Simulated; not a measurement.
**Single-point calculation, with input and output: HfPt**

- system: HfPt (Pm-3m, 2 atoms in the cell)
- method: DFT PBE, scalar-relativistic, plane waves, PAW, no spin polarisation

The structure derives from an entry of the Crystallography Open Database. It belongs to a series of runs on one base structure; here: bulk in the cell of the (1 0 0) plane. Figures and captions count atoms from 1; the log counts them from 0 in places.

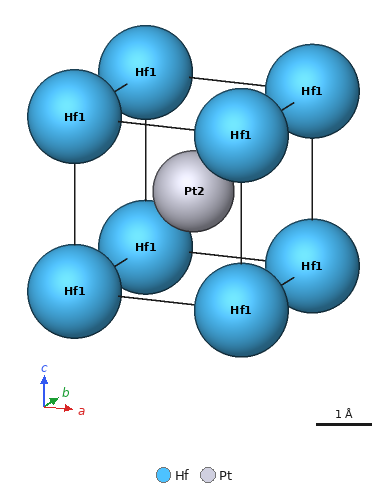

Fig. 1: The structure (spheres-only view of the cell of the calculation, seen slightly off an axis; atoms are numbered from 1 in the order of the input). An atom can appear more than once, as a periodic image.

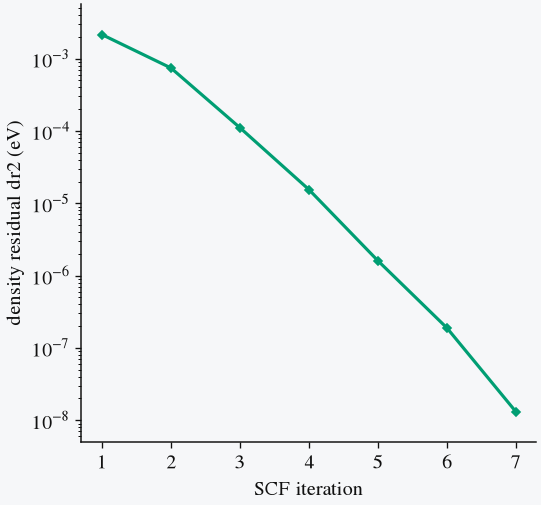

Fig. 2: Convergence of the self-consistent field: density residual dr2 against the SCF iteration. The residual falls at every step.

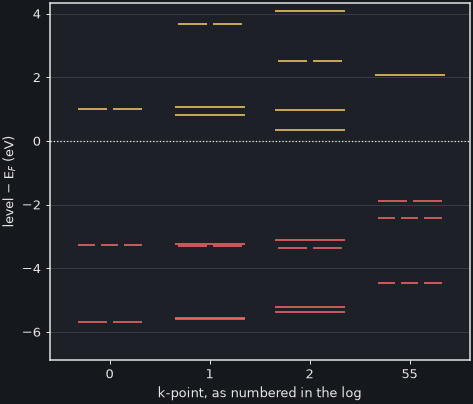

Fig. 3: Kohn–Sham levels near the Fermi level (dotted) at the few k-points that the log prints; levels within 0.02 eV of each other stand side by side. The system is metallic on the full mesh.

These pictures come from the run below.

**The input**
```yaml
crystal:
  lattice:
    - [3.3346458994, 0.0, 0.0]
    - [0.0, 3.3346458994, 0.0]
    - [0.0, 0.0, 3.3346458994]
  atoms:
    - { symbol: Hf, position: [0.0, 0.0, 0.0] }
    - { symbol: Pt, position: [0.5, 0.5, 0.5] }
basis:
  ecutwfc: 420
kpoints:
  mp_grid: { grid: [10, 10, 10] }
hamiltonian:
  xc: pbe
scf:
  occupations: { method: gaussian, width: 0.1 }
output:
  forces: true
  stress: true
  eigenvalues: true
```

Launched with:
```bash
dft run input.yaml --threads 2 --pin off --max-ram 6144MiB --backend cpu --events-out ev --progress --plain --runs-dir out
```

**Log**
```
Engine: dft, x86_64-unknown-linux-gnu
Pseudopotentials: kind: paw
Pseudopotential: Hf, paw, valence charge 26, recommended cutoff 420 eV (normal), Hf.paw
Pseudopotential: Pt, paw, valence charge 18, recommended cutoff 420 eV (normal), Pt.paw
Functional definition: PBE
  parameter kappa = 0.804
  parameter beta = 0.06672455060314922
  exchange = pbe_x(kappa = kappa, mu = beta*pi^2/3)
  correlation = pbe_c(beta = beta)
Crystal: 2 atoms, lattice volume = 37.081 Å³
Basis set: ecut = 420 eV, 739 PW (Γ), exchange–correlation on 48×48×48 points (8 copies of the dense FFT grid, shifted against one another)
Bands: 27, of which v1, the nominal top of the filled ones, is band 22 counted from 1 (21 counted from 0)
Symmetry: 48 space group operations
Space group: Pm-3m (ITA 221), of the structure as read, at distance tolerance 3.3e-5 Å
k-points: 56 of 1000
Non-local potential: Hf, projectors of the file, l = 0: 3, l = 1: 2, l = 2: 2, l = 3: 3
Non-local potential: Pt, projectors of the file, l = 0: 3, l = 1: 2, l = 2: 2, l = 3: 1
PAW form: soft (Blöchl's): semilocal exchange-correlation on the pseudo side does not see the compensation charge
PAW one-centre angular grid: Hf, 590 points (default); XC on 64 Gauss nodes
PAW one-centre angular grid: Pt, 590 points (default); XC on 64 Gauss nodes
Initial density: superposition of atomic densities (neutral atoms: chi_scale 0, normalization atom), corrected by the library's trained network
Initial wavefunctions: pseudopotential atomic-orbital guess
Functional: x = pbe(κ = 0.804, μ = 0.2195149727645171), c = pbe(β = 0.06672455060314922)
SCF iter   1: F=—  HF=-28246.282521 eV  |F-HF|=—  |Δ(HF+E_count)|=         —  Δρ=2.81e-3  dr2=2.15e-3  ethr=1.77e-3  ⟨swp⟩=5.1  Hψ=5381  notcnv=0
preconditioner: auto → Kerker (q_TF=auto, 2.807 Å⁻¹)  [metal: Δε(μ)=0.087 eV  Ē_g=15.201 eV  σ=0.100 eV  W_gap=0.41  n_scr=18 (ndim 8)  ℏωp=35.6 eV  f_vac=0.000  D(μ)=1.44/eV (n_scr^D=6)]
SCF iter   2: F=—  HF=-28246.283226 eV  |F-HF|=—  |Δ(HF+E_count)|=   7.05e-4  Δρ=1.63e-3  dr2=7.43e-4  ethr=4.88e-6  ⟨swp⟩=2.3  Hψ=2746  notcnv=0
SCF iter   3: F=—  HF=-28246.283196 eV  |F-HF|=—  |Δ(HF+E_count)|=   2.99e-5  Δρ=5.21e-4  dr2=1.11e-4  ethr=1.69e-6  ⟨swp⟩=2.0  Hψ=2136  notcnv=0
SCF iter   4: F=—  HF=-28246.283143 eV  |F-HF|=—  |Δ(HF+E_count)|=   5.28e-5  Δρ=2.22e-4  dr2=1.55e-5  ethr=2.52e-7  ⟨swp⟩=2.0  Hψ=2652  notcnv=0
SCF iter   5: F=—  HF=-28246.283161 eV  |F-HF|=—  |Δ(HF+E_count)|=   1.80e-5  Δρ=1.01e-4  dr2=1.61e-6  ethr=3.51e-8  ⟨swp⟩=2.1  Hψ=2162  notcnv=0
SCF iter   6: F=—  HF=-28246.283162 eV  |F-HF|=—  |Δ(HF+E_count)|=   4.54e-7  Δρ=3.13e-5  dr2=1.90e-7  ethr=3.66e-9  ⟨swp⟩=2.0  Hψ=2580  notcnv=0
SCF iter   7: F=-28246.283162 eV  HF=-28246.283162 eV  |F-HF|=9.95e-9  |Δ(HF+E_count)|=   2.06e-8  Δρ=6.89e-6  dr2=1.32e-8  ethr=2.27e-10  ⟨swp⟩=5.2  Hψ=5547  notcnv=0
SCF 1 converged in 7 iterations: F = -28246.283162 eV  dr2 = 1.32e-8
  greatest PAW one-centre occupation: 1.000 electrons in one spin orbital (limit 2), on the Pt atom at site 1 (counted from 0), in its partial waves of l = 0
SCF converged after 7 iterations
Free energy (F): -28246.283162 eV
Harris-Foulkes:  -28246.283162 eV  (|F-HF|=9.95e-9)
Internal energy: -28246.275908 eV  (E = F + TS)
E sigma→0 (E₀):  -28246.279535 eV
Entropy (-TS):   -0.007254 eV (-3.627 meV/atom)
Fermi energy:    22.009600 eV
--- Per-component energies (eV) ---
  E_band       = -91.297337
  E_kinetic    = 1060.234001
  E_local      = -6470.550928  (includes V_loc(G=0)·N_el)
  E_nonlocal   = -1045.705245
  E_hartree    = 2900.211319
  E_xc         = -562.522160
  E_vxc        = -569.866934  (∫ρ·V_xc dr)
  E_paw        = -16381.299660  (= ΣΔE_a)
  E_vpaw       = 1134.171041  (= ΣTr[D̂ρ^β])
  E_aug_tail   = 0.000195  (compensation charges beyond the density's cutoff)
  E_ewald      = -7746.643429
  E_smearing   = -0.007254  (= −TS)
  E_closure    = -0.000000  (closes the sum)
  Σ components = -28246.283162   (vs F -28246.283162, Δ=0.00e0)
--- Forces (eV/Å), atoms counted from 1 ---
  atom   1  Hf    -0.00000000     0.00000000    -0.00000000
  atom   2  Pt     0.00000000     0.00000000    -0.00000000
  max |Σ_I F_I| component: 7.15e-29 eV/Å
--- Stress (GPa, compression-positive) ---
       -0.186734       0.000000       0.000000
        0.000000      -0.186734      -0.000000
        0.000000      -0.000000      -0.186734
  P = ⅓ Tr σ = -0.1867 GPa (-1.867 kbar)
--- Band table (eV; the first three rows and the last of 56) ---
  k-point 0: bands = ["-76.8517", "-40.6926", "-31.0569", "-31.0569", "-31.0569", "-9.2172", "-9.2172", "-9.2172", "9.3637", "9.3637", "9.3637", "9.3687", "9.3687", "9.3687", "9.3838", "12.8901", "16.3367", "16.3367", "18.7291", "18.7291", "18.7291", "23.0230", "23.0230", "26.4690", "26.4690", "26.4690", "28.6513"]
  k-point 1: bands = ["-76.8516", "-40.6917", "-31.0594", "-31.0566", "-31.0566", "-9.2447", "-9.2158", "-9.2158", "9.3621", "9.3644", "9.3644", "9.3657", "9.3694", "9.3694", "9.3826", "13.0900", "16.4177", "16.4618", "18.7040", "18.7040", "18.7712", "22.8383", "23.0656", "25.6705", "25.6705", "26.3627", "27.8474"]
  k-point 2: bands = ["-76.8515", "-40.6894", "-31.0660", "-31.0560", "-31.0560", "-9.3161", "-9.2122", "-9.2122", "9.3578", "9.3578", "9.3645", "9.3645", "9.3728", "9.3728", "9.3794", "13.6680", "16.6485", "16.7873", "18.6430", "18.6430", "18.8856", "22.3470", "22.9949", "24.5176", "24.5176", "26.0847", "26.5826"]
  k-point 55: bands = ["-76.8499", "-40.6623", "-31.0804", "-31.0804", "-31.0804", "-9.4352", "-9.4352", "-9.4352", "9.3566", "9.3566", "9.3566", "9.3597", "9.3834", "9.3834", "9.3834", "17.5460", "17.5460", "17.5460", "19.5762", "19.5762", "19.5762", "20.1281", "20.1281", "24.0891", "27.1738", "27.1738", "29.2971"]
```

**Results in brief**

- outcome: converged
- space group (tolerance 0.01 Å): Pm-3m (221)
- electrons treated: 44
- free energy: −28246.2832 eV
- Fermi energy: 22.010 eV
- gap on the k-point mesh: none (metallic)
- pressure: −0.19 GPa
- largest force (length of the vector): under 0.001 eV/Å
- hardware: 2 threads of Intel Xeon (Sapphire Rapids), 16 GiB of memory available, shared host
- wall time: 0.87 s (CPU time 1.6 s)
- peak memory: 0.42 GiB

**Remarks**

Spin–orbit coupling is left out, which matters for Hf and Pt.
